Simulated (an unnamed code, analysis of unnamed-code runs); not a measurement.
# V_Cl in AlClO (Pmmn), charge +1, part 2 of 2

Aim: the structure, spin and electronic states of V_Cl in AlClO (Pmmn) with charge +1. The model is a cell of 144 host atoms with 1 Cl taken out.

unnamed code; plane-wave PAW DFT, PBEsol; relaxation and single points of a defect supercell at fixed charge in a uniform background.

So far: Starting point; Relaxing the atoms, PBEsol.

**3. Levels and charges at this geometry**

Level of this step: plane-wave PAW DFT, PBEsol; single point of a charged defect supercell on the structure relaxed with PBEsol (unnamed code).

This run also reports how far each state near the gap is spread.

qp1.point/input.yaml reads:

```yaml
crystal:
  checkpoint: "../qp1.relax_smeared.run"
  host: checkpoint
total_charge: 1
basis:
  ecutwfc: 420
  xc_grid: 2
hamiltonian:
  xc: pbesol
kpoints:
  mp_grid: { grid: [1, 1, 1] }
scf:
  occupations: { method: fermi_dirac, width: 0.01 }
  max_iter: 60
output:
  forces: true
  eigenvalues: true
  charged_corrections:
    epsilon: [3.43, 2.94, 3.12]
    static_epsilon: [9.45, 5.08, 4.65]
    defect_position: [0.5, 0.666667, 0.349181]
  eigenstates: { localisation: true }
  populations: true
  band_densities: [{ bands: [v1, v1] }, { bands: [c1, c1] }]
  write_density: true
  write_potential: true
  volumetric_format: npy
checkpoint:
  read: "../qp1.relax_smeared.run"
  write: "../qp1.point.run"
  compress: false
  write_wavefunctions: false
  write_every: 100000
```

Command:

```sh
$ dft run input.yaml --threads 4 --pin off --max-ram 7536MiB --backend cpu --events-out ev --progress --plain --runs-dir out
```

Numbers of over 12 decimals in the logs are rounded to 6 here.

Output:

```text
[...]
crystal.checkpoint: the structure is that of <dir>, a `relax` run, at its step 9: its result, under pbesol at a charge of 1 e; 143 atoms read, 0 with a starting moment; crystal.structure_sha256 for this input is
[...]
Crystal: 143 atoms, lattice volume = 2271.178 Å³
Basis set: ecut = 420 eV, 44383 PW (Γ), exchange–correlation on 180×150×240 points (8 copies of the dense FFT grid, shifted against one another)
Bands: 523, of which v1, the nominal top of the filled ones, is band 380 counted from 1 (379 counted from 0)
Symmetry: 1 space group operations
[...]
k-points: 1
[...]
SCF iter   1: F=—  HF=-102182.068736 eV  |F-HF|=—  |Δ(HF+E_count)|=         —  Δρ=1.76e-6  dr2=7.98e-8  ethr=3.32e-11  ⟨swp⟩=4.0  Hψ=1239  notcnv=0
[...]
SCF iter   2: F=-102182.068736 eV  HF=-102182.068736 eV  |F-HF|=4.05e-8  |Δ(HF+E_count)|=   4.46e-8  Δρ=1.01e-6  dr2=3.39e-8  ethr=1.05e-11  ⟨swp⟩=8.0  Hψ=2904  notcnv=0
SCF 1 converged in 2 iterations: F = -102182.068736 eV  dr2 = 3.39e-8
[...]
WARN: The input density's exchange-correlation potential varies sharply where the density is thin. Do not read a vacuum level from v_tot or v_xc, or from such a field of the output density. [...]
SCF converged after 2 iterations
Free energy (F): -102182.068736 eV
[...]
Internal energy: -102182.068736 eV  (E = F + TS)
E sigma→0 (E₀):  -102182.068736 eV
Fermi energy:    5.437593 eV
[...]
--- Forces (eV/Å), atoms counted from 1 ---
  atom   1  Al    -0.00050604     0.00287518    -0.00150501
  atom   2  Al     0.00054292    -0.00048485    -0.00048675
  [... 50 atoms left out ...]
  atom  53  O     -0.00083214     0.00169171    -0.00061883
  [... 7 atoms left out ...]
  atom  61  Al     0.00420517    -0.00045772     0.00707701
  [... 1 atom left out ...]
  atom  63  Cl    -0.00330539    -0.00004396     0.00073094
  [... 1 atom left out ...]
  atom  65  O      0.00116670    -0.00190561    -0.00121878
  [... 9 atoms left out ...]
  atom  75  Cl    -0.00035972     0.00057385     0.00059286
  [... 13 atoms left out ...]
  atom  89  O      0.00118496     0.00207121     0.00075377
  [... 7 atoms left out ...]
  atom  97  Al    -0.00328600     0.00039344     0.00476771
  [... 2 atoms left out ...]
  atom 100  O     -0.00072788    -0.00202069    -0.00150736
  [... 6 atoms left out ...]
  atom 107  O      0.00000190    -0.00074669     0.00011189
  [... 26 atoms left out ...]
  atom 134  Cl     0.00160984    -0.00008312     0.00093844
  [... 9 atoms left out ...]
  max |Σ_I F_I| component: 1.87e-4 eV/Å
[...]
F Makov-Payne    = n/a  (the rows are of the electrons' constant alone; dft place-levels tells what screens the charge)
[...]
--- Band table (eV) ---
[...]
--- Löwdin populations: 143 sites ---
  site symbol       q [e]
     0     Al      1.8839
     1     Al      1.8807
  [... 50 atoms left out ...]
    52      O      6.8060
  [... 7 atoms left out ...]
    60     Al      1.7631
  [... 1 atom left out ...]
    62     Cl      7.1512
  [... 1 atom left out ...]
    64      O      6.8060
  [... 9 atoms left out ...]
    74     Cl      7.1702
  [... 13 atoms left out ...]
    88      O      6.8060
  [... 7 atoms left out ...]
    96     Al      1.7630
  [... 2 atoms left out ...]
    99      O      6.8060
  [... 6 atoms left out ...]
   106      O      6.7872
  [... 26 atoms left out ...]
   133     Cl      7.1511
  [... 9 atoms left out ...]
  spilling = 0.008308 (of n_electrons = 760.000000)
--- Band densities, each state counted as filled ---
  window                                       electrons  max residual (eV)  cut levels
  bands: [v1, v1]                               2.000000             2.8e-9           0
  bands: [c1, c1]                               2.000000             2.4e-4           0
```

The job ended after 14 s (4 threads of Intel Xeon 6975P-C (Granite Rapids), shared host; peak memory 3.3 GiB).

States next to the filling edge at the first k-point, on the run's own zero (eigenstates.tsv). The participation number counts the atoms that a state is spread over, of 143; bands count from 0.

| spin | band | energy (eV) | occupation | participation | largest share on | share |
| --- | --- | --- | --- | --- | --- | --- |
| both | 374 | 3.062 | 2.00 | 17.1 | Cl21 | 0.09 |
| both | 375 | 3.062 | 2.00 | 17.3 | Cl45 | 0.08 |
| both | 376 | 3.093 | 2.00 | 18.9 | Cl93 | 0.07 |
| both | 377 | 3.096 | 2.00 | 16.8 | Cl4 | 0.10 |
| both | 378 | 3.267 | 2.00 | 13.0 | Cl4 | 0.08 |
| both | 379 | 3.274 | 2.00 | 13.0 | Cl9 | 0.08 |
| both | 380 | 7.597 | 0.00 | 10.2 | Al61 | 0.19 |
| both | 381 | 8.806 | 0.00 | 93.9 | Al61 | 0.04 |
| both | 382 | 9.474 | 0.00 | 87.2 | Al92 | 0.04 |
| both | 383 | 9.502 | 0.00 | 57.0 | Al25 | 0.06 |
| both | 384 | 9.568 | 0.00 | 13.0 | Al61 | 0.12 |

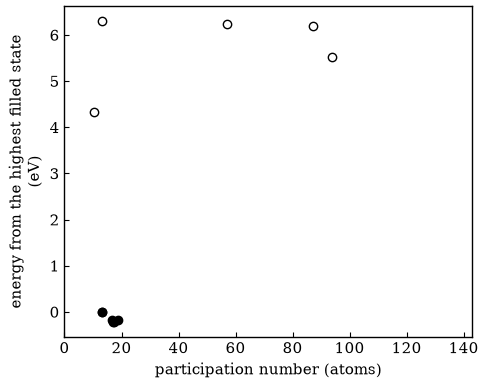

States next to the filling edge at the first k-point: energy against spread. Filled marks are occupied, open marks empty.

Under PBEsol at the zone centre alone, the highest filled state is spread over 13 of 143 atoms, and the lowest empty one, 4.32 eV above it, is spread over 10 of 143 atoms.

Löwdin populations of the atoms near the centre, and their excess over far atoms of the same element, which can also hold differences between inequivalent host sites (the log counts sites from 0):

```csv
atom,distance from the centre (Å),electrons,excess
Al61,2.51,1.763,-0.118
Al97,2.52,1.763,-0.118
O107,2.69,6.787,-0.016
Cl63,2.96,7.151,-0.022
Cl134,2.96,7.151,-0.022
O53,3.21,6.806,0.002
O65,3.21,6.806,0.002
O89,3.21,6.806,0.002
```

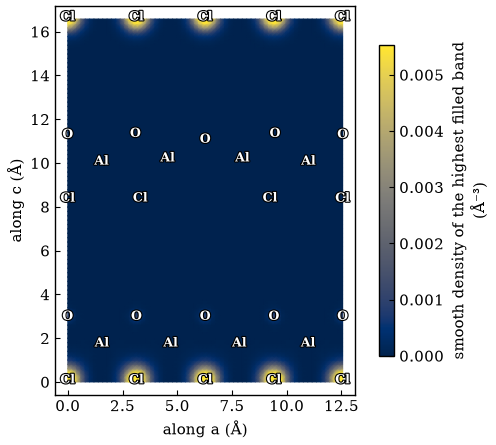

Smooth density of the highest filled band in the ac plane at fractional y = 0.667, through the centre, with atoms of Al and Cl and O within 0.45 Å of it.

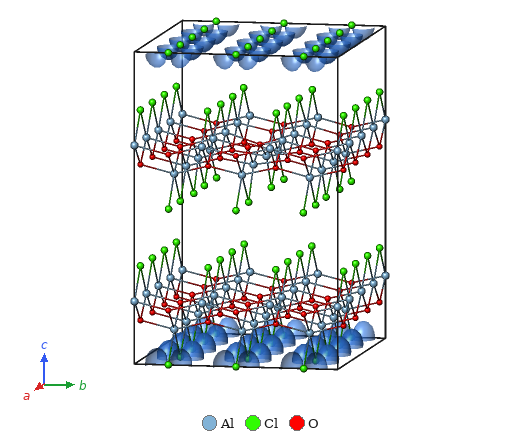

Surface of smooth density of the highest filled band = 0.013 Å⁻³, which holds about 70 % of the integral of its size. Bonds to atoms that aren't drawn are left out.

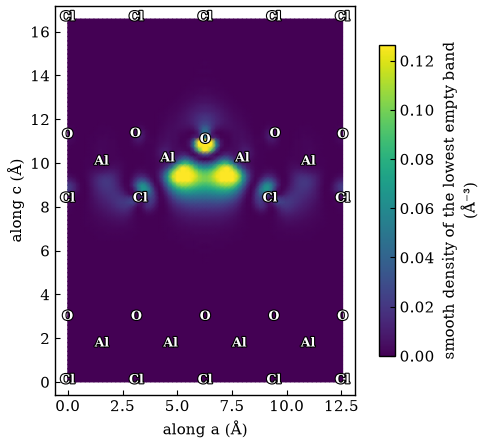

Smooth density of the lowest empty band in the ac plane at fractional y = 0.667, through the centre, with atoms of Al and Cl and O within 0.45 Å of it.

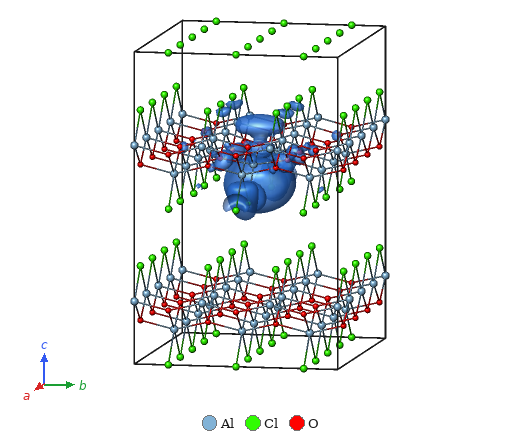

Surface of smooth density of the lowest empty band = 0.0077 Å⁻³, which holds about 70 % of the integral of its size. Bonds to atoms that aren't drawn are left out.

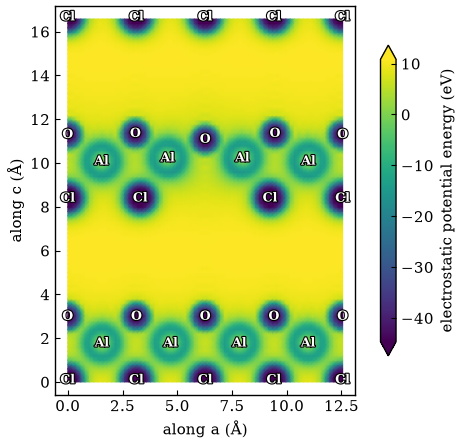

Electrostatic potential energy in the ac plane at fractional y = 0.667, through the centre, with atoms of Al and Cl and O within 0.45 Å of it. With pseudopotentials it is smooth inside the atoms' cores, unlike the true potential.

From the caveats of place-levels on the PBEsol run of this state at the zone centre alone, each cut to its opening words:

- charge +1: its only k-point is the zone centre, where a defect's energies can be off by tenths of an eV or more
- charge +1: its alignment with the host at atomic sites is doubtful: the mean over the far sites moves by -0.1608 eV from their farther parts to their nearer, more than [...]
- charge +1: the far atoms show a dipole or second moment of the defect's charge, for which the correction takes or leaves out 0.051 eV: further moments aren't read, and [...]

**4. Summary of results**

| Quantity | Value |
| --- | --- |
| charge | +1 |
| total moment | none, the run has no spin polarisation |
| energy gained in the first finished relaxation of this state as set up | 6.79 eV, from the randomly displaced start |
| largest displacement from the ideal sites | 0.22 Å |
| atoms nearest to the centre | Al 2.51, Al 2.52, O 2.69, Cl 2.96, Cl 2.96, O 3.21, O 3.21, O 3.21, O 3.21 Å |
| correction by place-levels, image charge and alignment (PBEsol) | 0.09 eV |
| highest filled state at the first k-point | spread over 13 of 143 atoms |
| lowest empty state at the first k-point | 4.32 eV above it, spread over 10 of 143 atoms |

At charge +1 the cell relaxes by 6.79 eV from its start (a figure that depends in part on that start) in its first finished relaxation; after the last one (PBEsol) atoms stand up to 0.22 Å from the ideal sites; at the first k-point the highest filled state is spread over 13 of 143 atoms and the lowest empty one lies 4.32 eV above it. place-levels (PBEsol) holds charge +1 at 0 μB, and puts (+1/0) at 3.56 eV above the valence top, with a gap of 5.66 eV. The energy fell by 6.793 eV from the randomly displaced start; against the sites as typed, Al97 ends farthest off, by 0.22 Å, once the mean shift is taken out. Against a neutral run at the same places, place-levels reads the difference in charge as narrow (1.94 Å where it is widest against the cell, wide from 2.17 Å); the carrier so read can be that of either run. Keep in mind: sampling at the zone centre alone can move energies of charged and open-shell states by tenths of an eV or more in cells of this size; PBEsol makes the gap too small and tends to spread out bound carriers.

[Logs are printed without paths, hosts, clocks, repeated set-up lines and the standing remarks that a program may print on its own settings, such as how far it seeks lower states.]

[Hosts, paths, dates, database ids (printed as entryN), source tags and the programs' standing remarks are cut or masked in the printed files.]

[A defect's name tells the site on which it was built; relaxed atoms can leave that site.]

[For some hosts the program warned that the k-mesh of the response run may be too coarse for force constants and the static dielectric constant; such warnings are not shown here.]
